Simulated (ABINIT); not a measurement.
Positron calculation, with input and output: Bi (part 1 of 2)

System: Bi (2 atoms in the cell).
Method: Kohn-Sham DFT of a periodic cell, PBEsol, JTH PAW PBE v2.0, no spin polarisation (ABINIT 10.8.3).

The structure derives from an entry of the Crystallography Open Database.

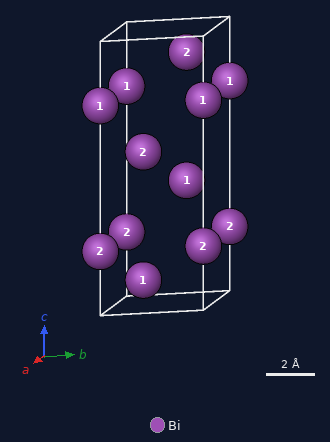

*The structure as given in the input (spheres-only view of the cell 3 times as large as that of the calculation, set on its symmetry axes, seen slightly off an axis; atoms are numbered from 1 in the order of the input). An atom can appear more than once, as a periodic image.*

Input
```
# Datasets
ndtset 2

# Pseudopotentials
pp_dirpath "./"
pseudos "Bi.GGA_PBE-JTH.xml"

# Structure
acell 3*1.0 Angstrom
rprim
     2.2675000000     1.3091417354     3.9380000000
    -2.2675000000     1.3091417354     3.9380000000
     0.0000000000    -2.6182834708     3.9380000000
ntypat 1
znucl 83
natom 2
typat 1 1
xred
   0.7660000000   0.7660000000   0.7660000000
   0.2340000000   0.2340000000   0.2340000000

# Plane-wave basis
ecut 19.0
pawecutdg 38.0

# Exchange and correlation
ixc -116133

# SCF cycle
nstep 80

# Output
iomode 3
prteig 0
prtebands 0
prtwf 0

# Dataset 1: electrons
kptopt1 1
ngkpt1 5 5 5
nshiftk1 1
shiftk1 0.0 0.0 0.0
nband1 19
occopt1 7
tsmear1 0.00499791
tolvrs1 1.0e-10
prtden1 1

# Dataset 2: positron in the electrons' density
positron2 1
ixcpositron2 31
getden2 1
kptopt2 0
nkpt2 1
kpt2 0.0 0.0 0.0
nband2 1
occopt2 2
occ2 1.0
posocc2 1.0
toldfe2 1.0e-7
nline2 10
nnsclo2 2
optforces2 0
optstress2 0
prtden2 0
```

Command:
```bash
abinit run.abi > log 2>&1
```

What the program printed
```
.Version 10.8.3 of ABINIT
 DATASET    1 : space group R-3 m (#166); Bravais hR (rhombohedral)
================================================================================
 Values of the parameters that define the memory need for DATASET  1.
     intxc =       0    ionmov =       0      iscf =      17    lmnmax =      18
     lnmax =       6     mgfft =      36  mpssoang =       3    mqgrid =    3001
     natom =       2  nloc_mem =       2    nspden =       1   nspinor =       1
    nsppol =       1      nsym =      12    n1xccc =       1    ntypat =       1
    occopt =       7   xclevel =       2
       mpw =        1898          nfft =       46656          nkpt =          19
 PAW method is used; the additional fine FFT grid is defined by:
   mgfftf=        50    nfftf =    125000
================================================================================
================================================================================

 DATASET    2 : space group R-3 m (#166); Bravais hR (rhombohedral)
================================================================================
 Values of the parameters that define the memory need for DATASET  2.
     intxc =       0    ionmov =       0      iscf =      17    lmnmax =      18
     lnmax =       6     mgfft =      36  mpssoang =       3    mqgrid =    3001
     natom =       2  nloc_mem =       2    nspden =       1   nspinor =       1
    nsppol =       1      nsym =      12    n1xccc =       1    ntypat =       1
    occopt =       2   xclevel =       2
       mpw =         950          nfft =       46656          nkpt =           1
 PAW method is used; the additional fine FFT grid is defined by:
   mgfftf=        50    nfftf =    125000
================================================================================
================================================================================

--------------------------------------------------------------------------------
------------- Echo of variables that govern the present computation ------------
--------------------------------------------------------------------------------
 -outvars: echo values of preprocessed input variables --------
            acell      1.8897261259E+00  1.8897261259E+00  1.8897261259E+00 Bohr
              amu      2.08980370E+02
             ecut      1.90000000E+01 Hartree
           getden1          0
           getden2          1
              ixc     -116133
      ixcpositron1          1
      ixcpositron2         31
           jdtset        1    2
           kptopt1          1
           kptopt2          0
         kptrlatt        5    0    0      0    5    0      0    0    5
          kptrlen1     4.28495399E+01
          kptrlen2     3.00000000E+01
            natom           2
            nband1         19
            nband2          1
           ndtset           2
            ngfft          36      36      36
          ngfftdg          50      50      50
             nkpt1         19
             nkpt2          1
            nline1          4
            nline2         10
           nnsclo1          0
           nnsclo2          2
            nstep          80
             nsym          12
           ntypat           1
           occopt1          7
           occopt2          2
        optforces1          2
        optforces2          0
        optstress1          1
        optstress2          0
        pawecutdg      3.80000000E+01 Hartree
         positron1          0
         positron2          1
           prtden1          1
           prtden2          0
        prtebands           0
           prteig           0
            prtwf           0
            rprim      2.2675000000E+00  1.3091417354E+00  3.9380000000E+00
                      -2.2675000000E+00  1.3091417354E+00  3.9380000000E+00
                       0.0000000000E+00 -2.6182834708E+00  3.9380000000E+00
           shiftk1     0.00000000E+00  0.00000000E+00  0.00000000E+00
           shiftk2     5.00000000E-01  5.00000000E-01  5.00000000E-01
          spgroup         166
           toldfe1     0.00000000E+00 Hartree
           toldfe2     1.00000000E-07 Hartree
           tolvrs1     1.00000000E-10
           tolvrs2     0.00000000E+00
           tsmear1     4.99791000E-03 Hartree
           tsmear2     1.00000000E-02 Hartree
            typat      1  1
           useylm           1
           xangst      1.0742371764E-16  8.1232906201E-17  9.0495240000E+00
                      -1.0742371764E-16 -3.6403926407E-17  2.7644760000E+00
            xcart      2.0300140577E-16  1.5350794513E-16  1.7101121930E+01
                      -2.0300140577E-16 -6.8793450818E-17  5.2241025216E+00
             xred      7.6600000000E-01  7.6600000000E-01  7.6600000000E-01
                       2.3400000000E-01  2.3400000000E-01  2.3400000000E-01
            znucl       83.00000

================================================================================

 chkinp: Checking input parameters for consistency, jdtset=   1.

 chkinp: Checking input parameters for consistency, jdtset=   2.

================================================================================
== DATASET  1 ==================================================================

--- !DatasetInfo
iteration_state: {dtset: 1, }
dimensions: {natom: 2, nkpt: 19, mband: 19, nsppol: 1, nspinor: 1, nspden: 1, mpw: 1898, }
cutoff_energies: {ecut:  19.0, pawecutdg:  38.0, }
electrons: {nelect:   3.00000000E+01, charge:   0.00000000E+00, occopt:   7.00000000E+00, tsmear:   4.99791000E-03, }
meta: {optdriver: 0, ionmov: 0, optcell: 0, iscf: 17, paral_kgb: 0, }
...

 Real(R)+Recip(G) space primitive vectors, cartesian coordinates (Bohr,Bohr^-1):
 R(1)=  4.2849540  2.4739193  7.4417415  G(1)=  0.1166874  0.0673695  0.0447924
 R(2)= -4.2849540  2.4739193  7.4417415  G(2)= -0.1166874  0.0673695  0.0447924
 R(3)=  0.0000000 -4.9478387  7.4417415  G(3)=  0.0000000 -0.1347390  0.0447924
 Unit cell volume ucvol=  4.7332291E+02 bohr^3
 Angles (23,13,12)=  5.73042342E+01  5.73042342E+01  5.73042342E+01 degrees

 Coarse grid specifications (used for wave-functions):

 getcut: wavevector=  0.0000  0.0000  0.0000  ngfft=  36  36  36
         ecut(hartree)=     19.000   => boxcut(ratio)=   2.05353

 Fine grid specifications (used for densities):

 getcut: wavevector=  0.0000  0.0000  0.0000  ngfft=  50  50  50
         ecut(hartree)=     38.000   => boxcut(ratio)=   2.01709

--- Pseudopotential description ------------------------------------------------
- pspini: atom type   1  psp file is ./Bi.GGA_PBE-JTH.xml
 Pseudopotential format is: paw10
 basis_size (lnmax)=  6 (lmn_size= 18), orbitals=   0   0   1   1   2   2
 Spheres core radius: rc_sph= 2.41230754
 Shapefunction is BESSEL type: shapef(r,l)=aa(1,l)*jl(q(1,l)*r)+aa(2,l)*jl(q(2,l)*r)
 Radius for shape functions =  2.20555141
 Compensation charge density is not taken into account in XC energy/potential

   1.67785748E+03                                ecore*ucvol(ha*bohr**3)
--------------------------------------------------------------------------------

================================================================================

--- !BeginCycle
iteration_state: {dtset: 1, }
solver: {iscf: 17, nstep: 80, nline: 4, wfoptalg: 10, }
tolerances: {tolvrs: 1.00E-10, }
...

     iter   Etot(hartree)      deltaE(h)  residm     nres2
 ETOT  1  -142.67944147918    -1.427E+02 3.969E+00 1.732E+00
 ETOT  2  -144.37965512595    -1.700E+00 2.935E-01 6.210E-01
 ETOT  3  -144.38519116014    -5.536E-03 7.639E-02 2.368E-01
 ETOT  4  -144.38504864836     1.425E-04 2.515E-02 4.531E-02
 ETOT  5  -144.38485460348     1.940E-04 3.640E-03 3.584E-03
 ETOT  6  -144.38484890815     5.695E-06 7.765E-04 4.358E-04
 ETOT  7  -144.38485047784    -1.570E-06 9.560E-04 1.510E-05
 ETOT  8  -144.38485066068    -1.828E-07 1.512E-04 2.687E-06
 ETOT  9  -144.38485069922    -3.854E-08 4.072E-04 4.447E-07
 ETOT 10  -144.38485069844     7.768E-10 6.669E-05 9.102E-09
 ETOT 11  -144.38485069887    -4.235E-10 1.082E-04 2.646E-09
 ETOT 12  -144.38485069889    -2.714E-11 2.771E-05 5.502E-10
 ETOT 13  -144.38485069889     5.599E-12 2.786E-05 2.061E-11

 At SCF step   13       nres2   =  2.06E-11 < tolvrs=  1.00E-10 =>converged.

 Cartesian components of stress tensor (hartree/bohr^3)
  sigma(1 1)=  4.11507356E-05  sigma(3 2)=  0.00000000E+00
  sigma(2 2)=  4.11507354E-05  sigma(3 1)=  0.00000000E+00
  sigma(3 3)=  5.99871302E-05  sigma(2 1)=  0.00000000E+00

--- !ResultsGS
iteration_state: {dtset: 1, }
comment   : Summary of ground state results
lattice_vectors:
- [  4.2849540,   2.4739193,   7.4417415, ]
- [ -4.2849540,   2.4739193,   7.4417415, ]
- [  0.0000000,  -4.9478387,   7.4417415, ]
lattice_lengths: [   8.93648,    8.93648,    8.93648, ]
lattice_angles: [ 57.304,  57.304,  57.304, ] # degrees, (23, 13, 12)
lattice_volume:   4.7332291E+02
convergence: {deltae:  5.599E-12, res2:  2.061E-11, residm:  2.786E-05, diffor: null, }
etotal    :  -1.44384851E+02
entropy   :   0.00000000E+00
fermie    :   2.26193595E-01
cartesian_stress_tensor: # hartree/bohr^3
- [  4.11507356E-05,   0.00000000E+00,   0.00000000E+00, ]
- [  0.00000000E+00,   4.11507354E-05,   0.00000000E+00, ]
- [  0.00000000E+00,   0.00000000E+00,   5.99871302E-05, ]
pressure_GPa:  -1.3954E+00
xred      :
- [  7.6600E-01,   7.6600E-01,   7.6600E-01, Bi]
- [  2.3400E-01,   2.3400E-01,   2.3400E-01, Bi]
cartesian_forces: # hartree/bohr
- [ -3.92078409E-20,  -1.02314885E-20,  -3.24089259E-04, ]
- [  3.92078409E-20,   1.02314885E-20,   3.24089259E-04, ]
force_length_stats: {min:   3.24089259E-04, max:   3.24089259E-04, mean:   3.24089259E-04, }
...

 Integrated electronic density in atomic spheres:
 ------------------------------------------------
 Atom  Sphere_radius  Integrated_density
    1        2.41231         12.16963873
    2        2.41231         12.16963873

================================================================================

 ----iterations are completed or convergence reached----

 Mean square residual over all n,k,spin=   80.859E-09; max=  27.861E-06
 reduced coordinates (array xred) for    2 atoms
       0.766000000000      0.766000000000      0.766000000000
       0.234000000000      0.234000000000      0.234000000000
 rms dE/dt=  2.4118E-03; max dE/dt=  2.4118E-03; dE/dt below (all hartree)
    1       0.002411788482      0.002411788482      0.002411788482
    2      -0.002411788482     -0.002411788482     -0.002411788482
```

Time and hardware: the ABINIT run behind this (2 atoms in its input) needed 32 s of wall time on one thread of Arm Neoverse V1. The host was shared with other jobs.
